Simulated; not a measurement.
# NaAsH (quartet): PBE, revPBE, r2SCAN, PBE0, B3LYP over vertical spin and charge gaps and displaced geometries, cc-pVDZ, part 2 of 3

Gaussian basis; cc-pVDZ, all electrons in the functionals.

## Step 13: r2SCAN, charge 0, sextet

in.yaml reads:

```yaml
crystal:
  periodic: [false, false, false]
  atoms:
    - {symbol: As, position_ang: [0.000000, 0.000000, 0.777033]}
    - {symbol: Na, position_ang: [0.000000, 0.000000, -3.091467]}
    - {symbol: H, position_ang: [0.000000, 0.000000, 2.314433]}
basis:
  gaussian: {orbitals: cc-pVDZ}
magnetization: {spin_polarized: true, initial_magnetization: 5}
hamiltonian: {xc: {name: r2SCAN}}
```

The run is started by

```console
$ dft run in.yaml --threads 1 --pin off --events-out ev --progress --plain --max-ram 2393MiB
```

The log of the run (excerpt; [...] marks lines left out):

```text
Functional definition: r2SCAN
  name "r2SCAN"
  cite "Furness, Kaplan, Ning, Perdew & Sun, J. Phys. Chem. Lett. 11, 8208 (2020) doi:10.1021/acs.jpclett.0c02405"
  cite "Furness, Kaplan, Ning, Perdew & Sun, J. Phys. Chem. Lett. 11, 9248 (2020) doi:10.1021/acs.jpclett.0c03077"
  parent r2scan
[...]
540 factors; integrals over basis functions are off by at most 1.3e-3 eV
[...]
mean field -65263.55410934 eV, -2398.3913762924 hartree, gradient 3.3e-5 eV, S^2 8.752498; 4 other end points of the search recorded, 0 dependent functions left out
reference -65263.55414022 eV, -2398.3913774274 hartree; 25, 20 occupied and 25, 30 virtual orbitals, 540 factors
Total energy: -65263.55414022 eV, -2398.3913774274 hartree
```

Wall time 10 s (1 thread of Arm Neoverse V1, shared host).

From the report: ⟨S²⟩ of the determinant 8.752 (pure sextet: 8.75).

From charge 0, quartet: +147.2 kcal/mol.

## Step 14: r2SCAN, charge 1, triplet

in.yaml, as its differences from that of step 13:

```diff
@@ -8,3 +8,4 @@
   gaussian: {orbitals: cc-pVDZ}
-magnetization: {spin_polarized: true, initial_magnetization: 5}
+total_charge: 1
+magnetization: {spin_polarized: true, initial_magnetization: 2}
 hamiltonian: {xc: {name: r2SCAN}}
```

The command is unchanged.

The log of the run (excerpt; [...] marks lines left out):

```text
Functional definition: r2SCAN
  name "r2SCAN"
  cite "Furness, Kaplan, Ning, Perdew & Sun, J. Phys. Chem. Lett. 11, 8208 (2020) doi:10.1021/acs.jpclett.0c02405"
  cite "Furness, Kaplan, Ning, Perdew & Sun, J. Phys. Chem. Lett. 11, 9248 (2020) doi:10.1021/acs.jpclett.0c03077"
  parent r2scan
[...]
540 factors; integrals over basis functions are off by at most 1.3e-3 eV
[...]
mean field -65264.97139940 eV, -2398.4434607413 hartree, gradient 1.8e-5 eV, S^2 2.008937; 0 other end points of the search recorded, 0 dependent functions left out
reference -65264.97143086 eV, -2398.4434618976 hartree; 23, 21 occupied and 27, 29 virtual orbitals, 540 factors
Total energy: -65264.97143086 eV, -2398.4434618976 hartree
```

Run time: 5.5 s. Hardware: 1 thread of Arm Neoverse V1, shared host.

From the report: ⟨S²⟩ of the determinant 2.009 (pure triplet: 2.00).

From charge 0, quartet: +114.5 kcal/mol.

## Step 15: r2SCAN, charge 1, quintet

in.yaml, as its differences from that of step 14:

```diff
@@ -9,3 +9,3 @@
 total_charge: 1
-magnetization: {spin_polarized: true, initial_magnetization: 2}
+magnetization: {spin_polarized: true, initial_magnetization: 4}
 hamiltonian: {xc: {name: r2SCAN}}
```

The command is unchanged.

The log of the run (excerpt; [...] marks lines left out):

```text
Functional definition: r2SCAN
  name "r2SCAN"
  cite "Furness, Kaplan, Ning, Perdew & Sun, J. Phys. Chem. Lett. 11, 8208 (2020) doi:10.1021/acs.jpclett.0c02405"
  cite "Furness, Kaplan, Ning, Perdew & Sun, J. Phys. Chem. Lett. 11, 9248 (2020) doi:10.1021/acs.jpclett.0c03077"
  parent r2scan
[...]
540 factors; integrals over basis functions are off by at most 1.3e-3 eV
[...]
mean field -65259.55026837 eV, -2398.2442378506 hartree, gradient 4.1e-5 eV, S^2 6.003279; 0 other end points of the search recorded, 0 dependent functions left out
reference -65259.55029425 eV, -2398.2442388017 hartree; 24, 20 occupied and 26, 30 virtual orbitals, 540 factors
Total energy: -65259.55029425 eV, -2398.2442388017 hartree
```

Wall time 6 s (1 thread of Arm Neoverse V1, shared host).

From the report: ⟨S²⟩ of the determinant 6.003 (pure quintet: 6.00).

From charge 0, quartet: +239.5 kcal/mol.

## Step 16: r2SCAN, displaced geometry v1

in.yaml reads:

```yaml
crystal:
  periodic: [false, false, false]
  atoms:
    - {symbol: As, position_ang: [-0.015433, -0.009008, 0.798673]}
    - {symbol: Na, position_ang: [-0.016266, -0.025151, -3.080980]}
    - {symbol: H, position_ang: [0.031698, 0.034159, 2.282307]}
basis:
  gaussian: {orbitals: cc-pVDZ}
magnetization: {spin_polarized: true, initial_magnetization: 3}
hamiltonian: {xc: {name: r2SCAN}}
```

The command is unchanged.

The log of the run (excerpt; [...] marks lines left out):

```text
Functional definition: r2SCAN
  name "r2SCAN"
  cite "Furness, Kaplan, Ning, Perdew & Sun, J. Phys. Chem. Lett. 11, 8208 (2020) doi:10.1021/acs.jpclett.0c02405"
  cite "Furness, Kaplan, Ning, Perdew & Sun, J. Phys. Chem. Lett. 11, 9248 (2020) doi:10.1021/acs.jpclett.0c03077"
  parent r2scan
[...]
542 factors; integrals over basis functions are off by at most 6.2e-4 eV
[...]
mean field -65269.90685458 eV, -2398.6248353740 hartree, gradient 2.7e-5 eV, S^2 3.757136; 0 other end points of the search recorded, 0 dependent functions left out
reference -65269.90688462 eV, -2398.6248364778 hartree; 24, 21 occupied and 26, 29 virtual orbitals, 542 factors
Total energy: -65269.90688462 eV, -2398.6248364778 hartree
```

It took 6 s on 1 thread of Arm Neoverse V1, shared host.

From the report: ⟨S²⟩ of the determinant 3.757 (pure quartet: 3.75).

From charge 0, quartet: +0.7 kcal/mol.

## Step 17: r2SCAN, displaced geometry v2

in.yaml reads:

```yaml
crystal:
  periodic: [false, false, false]
  atoms:
    - {symbol: As, position_ang: [0.084376, 0.005225, 0.772031]}
    - {symbol: Na, position_ang: [-0.080498, 0.013599, -3.084875]}
    - {symbol: H, position_ang: [-0.003878, -0.018825, 2.312844]}
basis:
  gaussian: {orbitals: cc-pVDZ}
magnetization: {spin_polarized: true, initial_magnetization: 3}
hamiltonian: {xc: {name: r2SCAN}}
output: {forces: true}
```

Same command.

The log of the run:

```text
Functional definition: r2SCAN
  name "r2SCAN"
  cite "Furness, Kaplan, Ning, Perdew & Sun, J. Phys. Chem. Lett. 11, 8208 (2020) doi:10.1021/acs.jpclett.0c02405"
  cite "Furness, Kaplan, Ning, Perdew & Sun, J. Phys. Chem. Lett. 11, 9248 (2020) doi:10.1021/acs.jpclett.0c03077"
  parent r2scan
  parameter k0 = 0.174
  parameter k1 = 0.065
  parameter a1 = 4.9479
  exchange = r2scan_x(k0 = k0, k1 = k1, a1 = a1)
  correlation = r2scan_c
540 factors; integrals over basis functions are off by at most 1.3e-3 eV
mean field evaluation 1: about -65269.4441 eV, gradient 5.6e0 eV
mean field evaluation 2: about -65269.7727 eV, gradient 3.8e0 eV
mean field evaluation 4: about -65269.9381 eV, gradient 3.4e-1 eV
mean field evaluation 8: about -65269.9360 eV, gradient 1.9e-2 eV
mean field -65269.93600090 eV, -2398.6259064813 hartree, gradient 2.9e-5 eV, S^2 3.757123; 0 other end points of the search recorded, 0 dependent functions left out
the calculation of the forces begins
reference -65269.93603086 eV, -2398.6259075824 hartree; 24, 21 occupied and 26, 29 virtual orbitals, 540 factors
Total energy: -65269.93603086 eV, -2398.6259075824 hartree
Atom 0 at     0.084376     0.005225     0.772031 Å, force    -0.022172    -0.002970    -0.001111 eV/Å
Atom 1 at    -0.080498     0.013599    -3.084875 Å, force     0.006375     0.000841     0.001936 eV/Å
Atom 2 at    -0.003878    -0.018825     2.312844 Å, force     0.015796     0.002129    -0.000825 eV/Å
Dipole moment:    -0.010734    -0.002506     0.134393 e Å
```

Wall time 6.5 s (1 thread of Arm Neoverse V1, shared host).

From the report: ⟨S²⟩ of the determinant 3.757 (pure quartet: 3.75).

From charge 0, quartet: 0.0 kcal/mol.

## Step 18: PBE0, charge 0, quartet

in.yaml reads:

```yaml
crystal:
  periodic: [false, false, false]
  atoms:
    - {symbol: As, position_ang: [0.000000, 0.000000, 0.777033]}
    - {symbol: Na, position_ang: [0.000000, 0.000000, -3.091467]}
    - {symbol: H, position_ang: [0.000000, 0.000000, 2.314433]}
basis:
  gaussian: {orbitals: cc-pVDZ}
magnetization: {spin_polarized: true, initial_magnetization: 3}
hamiltonian: {xc: {name: PBE0}}
output: {forces: true, orbitals: {seedname: orbitals}}
```

The command is unchanged.

The log of the run:

```text
Functional definition: PBE0
  name "PBE0"
  cite "Adamo & Barone, J. Chem. Phys. 110, 6158 (1999) doi:10.1063/1.478522"
  cite "Perdew, Burke & Ernzerhof, Phys. Rev. Lett. 77, 3865 (1996) doi:10.1103/PhysRevLett.77.3865"
  parent pbe
  parameter a = 0.25
  parameter kappa = 0.804
  parameter beta = 0.06672455060314922
  exchange = (1 - a)*pbe_x(kappa = kappa, mu = beta*pi^2/3) + a*exact_x
  correlation = pbe_c(beta = beta)
540 factors; integrals over basis functions are off by at most 1.3e-3 eV
mean field evaluation 1: about -65260.6624 eV, gradient 4.1e0 eV
mean field evaluation 2: about -65260.8883 eV, gradient 1.8e0 eV
mean field evaluation 4: about -65260.9190 eV, gradient 5.0e-1 eV
mean field evaluation 8: about -65260.9344 eV, gradient 1.5e-2 eV
mean field evaluation 16: about -65260.9344 eV, gradient 8.3e-5 eV
mean field -65260.93439445 eV, -2398.2951035459 hartree, gradient 8.3e-5 eV, S^2 3.755173; 0 other end points of the search recorded, 0 dependent functions left out
the calculation of the forces begins
reference -65260.93443093 eV, -2398.2951048864 hartree; 24, 21 occupied and 26, 29 virtual orbitals, 540 factors
Total energy: -65260.93443093 eV, -2398.2951048864 hartree
Atom 0 at     0.000000     0.000000     0.777033 Å, force     0.000000    -0.000000    -0.102124 eV/Å
Atom 1 at     0.000000     0.000000    -3.091467 Å, force    -0.000000     0.000000     0.004841 eV/Å
Atom 2 at     0.000000     0.000000     2.314433 Å, force    -0.000000     0.000000     0.097283 eV/Å
Dipole moment:     0.000000     0.000000     0.148468 e Å
```

Wall time 3.9 s (1 thread of Arm Neoverse V1, shared host).

From the report: ⟨S²⟩ of the determinant 3.755 (pure quartet: 3.75).

Orbitals, density, ELF and potential are computed afterwards from the orbital file.

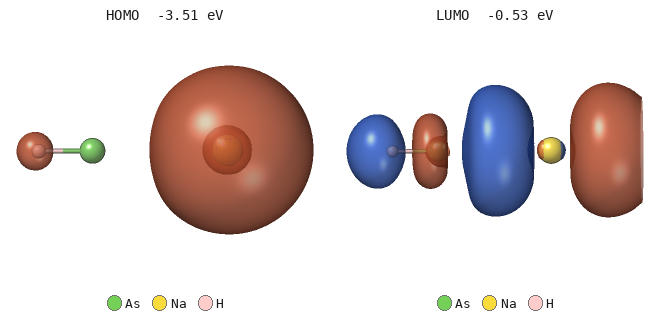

PBE0/cc-pVDZ orbitals (alpha spin) near the gap, drawn at the value that encloses 70 % of each; the two colours are the two signs. The LUMO is diffuse and is cut off by the edge of the grid.

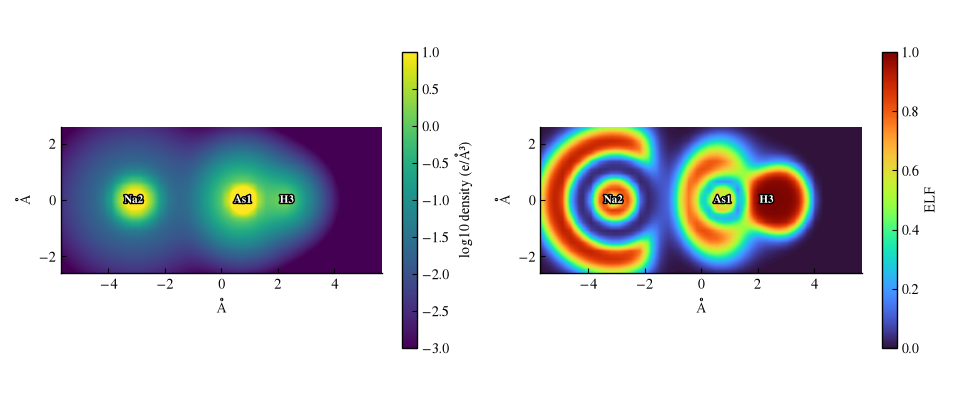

Density (left) and ELF (right) in a plane through or near 3 of the atoms.

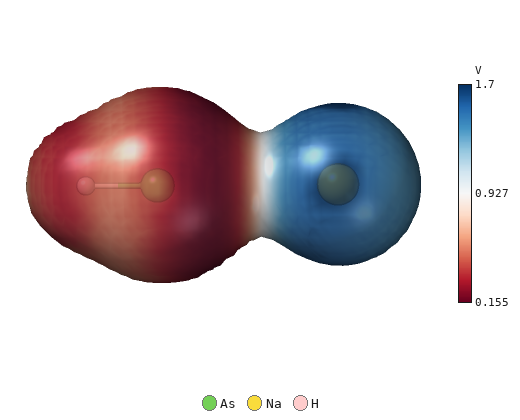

The potential that a unit positive charge feels on the 0.002 e/bohr³ surface, from 0.15 V near As1 to 1.70 V near Na2.

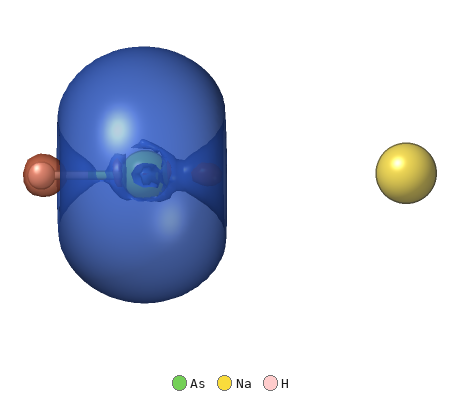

Spin density at ±0.02 e/Å³ (alpha excess blue, beta excess red).

## Step 19: PBE0, charge 0, doublet

in.yaml, as its differences from that of step 18:

```diff
@@ -8,4 +8,4 @@
   gaussian: {orbitals: cc-pVDZ}
-magnetization: {spin_polarized: true, initial_magnetization: 3}
+magnetization: {spin_polarized: true, initial_magnetization: 1}
 hamiltonian: {xc: {name: PBE0}}
-output: {forces: true, orbitals: {seedname: orbitals}}
+output: {orbitals: {seedname: orbitals}}
```

Same command.

The log of the run (excerpt; [...] marks lines left out):

```text
Functional definition: PBE0
  name "PBE0"
  cite "Adamo & Barone, J. Chem. Phys. 110, 6158 (1999) doi:10.1063/1.478522"
  cite "Perdew, Burke & Ernzerhof, Phys. Rev. Lett. 77, 3865 (1996) doi:10.1103/PhysRevLett.77.3865"
  parent pbe
[...]
540 factors; integrals over basis functions are off by at most 1.3e-3 eV
[...]
mean field -65260.93868133 eV, -2398.2952610859 hartree, gradient 1.5e-5 eV, S^2 1.591248; 19 other end points of the search recorded, 0 dependent functions left out
reference -65260.93871466 eV, -2398.2952623107 hartree; 23, 22 occupied and 27, 28 virtual orbitals, 540 factors
Total energy: -65260.93871466 eV, -2398.2952623107 hartree
```

It took 26 s on 1 thread of Arm Neoverse V1, shared host.

From the report: ⟨S²⟩ of the determinant 1.591 (pure doublet: 0.75). The determinant is far from a pure spin state, so its energy mixes those of several spin states (harmless only where they are near-degenerate, as at dissociation).

From charge 0, quartet: -0.1 kcal/mol.

## Step 20: PBE0, charge 0, sextet

in.yaml, as its differences from that of step 19:

```diff
@@ -8,3 +8,3 @@
   gaussian: {orbitals: cc-pVDZ}
-magnetization: {spin_polarized: true, initial_magnetization: 1}
+magnetization: {spin_polarized: true, initial_magnetization: 5}
 hamiltonian: {xc: {name: PBE0}}
```

The command is unchanged.

The log of the run (excerpt; [...] marks lines left out):

```text
Functional definition: PBE0
  name "PBE0"
  cite "Adamo & Barone, J. Chem. Phys. 110, 6158 (1999) doi:10.1063/1.478522"
  cite "Perdew, Burke & Ernzerhof, Phys. Rev. Lett. 77, 3865 (1996) doi:10.1103/PhysRevLett.77.3865"
  parent pbe
[...]
540 factors; integrals over basis functions are off by at most 1.3e-3 eV
[...]
mean field -65254.50789547 eV, -2398.0589340644 hartree, gradient 3.4e-5 eV, S^2 8.751694; 0 other end points of the search recorded, 0 dependent functions left out
reference -65254.50793048 eV, -2398.0589353509 hartree; 25, 20 occupied and 25, 30 virtual orbitals, 540 factors
Total energy: -65254.50793048 eV, -2398.0589353509 hartree
```

Wall time 3.4 s (1 thread of Arm Neoverse V1, shared host).

From the report: ⟨S²⟩ of the determinant 8.752 (pure sextet: 8.75).

From charge 0, quartet: +148.2 kcal/mol.

## Step 21: PBE0, charge 1, triplet

in.yaml, as its differences from that of step 20:

```diff
@@ -8,3 +8,4 @@
   gaussian: {orbitals: cc-pVDZ}
-magnetization: {spin_polarized: true, initial_magnetization: 5}
+total_charge: 1
+magnetization: {spin_polarized: true, initial_magnetization: 2}
 hamiltonian: {xc: {name: PBE0}}
```

Same command.

The log of the run (excerpt; [...] marks lines left out):

```text
Functional definition: PBE0
  name "PBE0"
  cite "Adamo & Barone, J. Chem. Phys. 110, 6158 (1999) doi:10.1063/1.478522"
  cite "Perdew, Burke & Ernzerhof, Phys. Rev. Lett. 77, 3865 (1996) doi:10.1103/PhysRevLett.77.3865"
  parent pbe
[...]
540 factors; integrals over basis functions are off by at most 1.3e-3 eV
[...]
mean field -65255.83858910 eV, -2398.1078361533 hartree, gradient 4.1e-5 eV, S^2 2.006582; 0 other end points of the search recorded, 0 dependent functions left out
reference -65255.83864558 eV, -2398.1078382289 hartree; 23, 21 occupied and 27, 29 virtual orbitals, 540 factors
Total energy: -65255.83864558 eV, -2398.1078382289 hartree
```

Wall time 2.8 s (1 thread of Arm Neoverse V1, shared host).

From the report: ⟨S²⟩ of the determinant 2.007 (pure triplet: 2.00).

From charge 0, quartet: +117.5 kcal/mol.

## Step 22: PBE0, charge 1, quintet

in.yaml, as its differences from that of step 21:

```diff
@@ -9,3 +9,3 @@
 total_charge: 1
-magnetization: {spin_polarized: true, initial_magnetization: 2}
+magnetization: {spin_polarized: true, initial_magnetization: 4}
 hamiltonian: {xc: {name: PBE0}}
```

The command is unchanged.

The log of the run (excerpt; [...] marks lines left out):

```text
Functional definition: PBE0
  name "PBE0"
  cite "Adamo & Barone, J. Chem. Phys. 110, 6158 (1999) doi:10.1063/1.478522"
  cite "Perdew, Burke & Ernzerhof, Phys. Rev. Lett. 77, 3865 (1996) doi:10.1103/PhysRevLett.77.3865"
  parent pbe
[...]
540 factors; integrals over basis functions are off by at most 1.3e-3 eV
[...]
mean field -65250.45739029 eV, -2397.9100807446 hartree, gradient 8.2e-5 eV, S^2 6.002406; 0 other end points of the search recorded, 0 dependent functions left out
reference -65250.45743476 eV, -2397.9100823788 hartree; 24, 20 occupied and 26, 30 virtual orbitals, 540 factors
Total energy: -65250.45743476 eV, -2397.9100823788 hartree
```

It took 3.1 s on 1 thread of Arm Neoverse V1, shared host.

From the report: ⟨S²⟩ of the determinant 6.002 (pure quintet: 6.00).

From charge 0, quartet: +241.6 kcal/mol.

## Step 23: PBE0, displaced geometry v1

in.yaml reads:

```yaml
crystal:
  periodic: [false, false, false]
  atoms:
    - {symbol: As, position_ang: [-0.015433, -0.009008, 0.798673]}
    - {symbol: Na, position_ang: [-0.016266, -0.025151, -3.080980]}
    - {symbol: H, position_ang: [0.031698, 0.034159, 2.282307]}
basis:
  gaussian: {orbitals: cc-pVDZ}
magnetization: {spin_polarized: true, initial_magnetization: 3}
hamiltonian: {xc: {name: PBE0}}
output: {orbitals: {seedname: orbitals}}
```

Launched as before.

The log of the run (excerpt; [...] marks lines left out):

```text
Functional definition: PBE0
  name "PBE0"
  cite "Adamo & Barone, J. Chem. Phys. 110, 6158 (1999) doi:10.1063/1.478522"
  cite "Perdew, Burke & Ernzerhof, Phys. Rev. Lett. 77, 3865 (1996) doi:10.1103/PhysRevLett.77.3865"
  parent pbe
[...]
542 factors; integrals over basis functions are off by at most 6.2e-4 eV
[...]
mean field -65260.90377492 eV, -2398.2939782988 hartree, gradient 5.1e-5 eV, S^2 3.755131; 0 other end points of the search recorded, 0 dependent functions left out
reference -65260.90381119 eV, -2398.2939796319 hartree; 24, 21 occupied and 26, 29 virtual orbitals, 542 factors
Total energy: -65260.90381119 eV, -2398.2939796319 hartree
```

Wall time 3.4 s (1 thread of Arm Neoverse V1, shared host).

From the report: ⟨S²⟩ of the determinant 3.755 (pure quartet: 3.75).

From charge 0, quartet: +0.7 kcal/mol.

(Continued in part 3 of 3.)
